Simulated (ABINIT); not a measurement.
# The band structure of Mg₂Si

Mg₂Si, cubic, space group Fm3̄m (No. 225), a = 6.350 Å. The bands below were calculated in ABINIT with the PBE functional (a plane-wave cutoff of 1034 eV). Dots are the computed points. Zero is the top of the valence band.

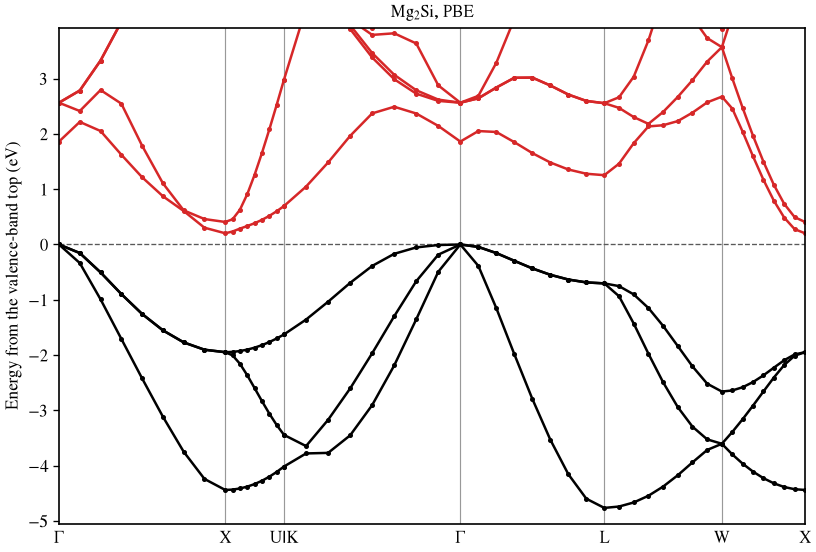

On the lines shown, the highest filled state is at Γ, the lowest empty one at X. The gap between them is 0.20 eV and indirect; the smallest vertical gap is 1.86 eV, at Γ. The top valence bands (3 of them) reach down to −4.8 eV. PBE as a rule gives too small a gap, so the measured one is probably larger.

| point | highest filled (eV) | lowest empty (eV) | difference (eV) |
| --- | --- | --- | --- |
| Γ | 0.00 | 1.86 | 1.86 |
| X | −1.95 | 0.20 | 2.15 |
| U | −1.63 | 0.70 | 2.32 |
| K | −1.63 | 0.70 | 2.32 |
| L | −0.70 | 1.25 | 1.96 |
| W | −2.66 | 2.67 | 5.33 |

Measured cost of this study's runs, whether or not they are used above (ABINIT, PBE, Mg2Si, 3 atoms, cutoff 38 Ha), all on 4 MPI ranks of Arm Neoverse V1, shared host:

| run | k-mesh | wall time |
| --- | --- | --- |
| SCF | 6×6×6 | 11 s |
| bands | – | 16 s |

Each time is that of one step. Some steps read the files of earlier runs, which need not all be listed here.
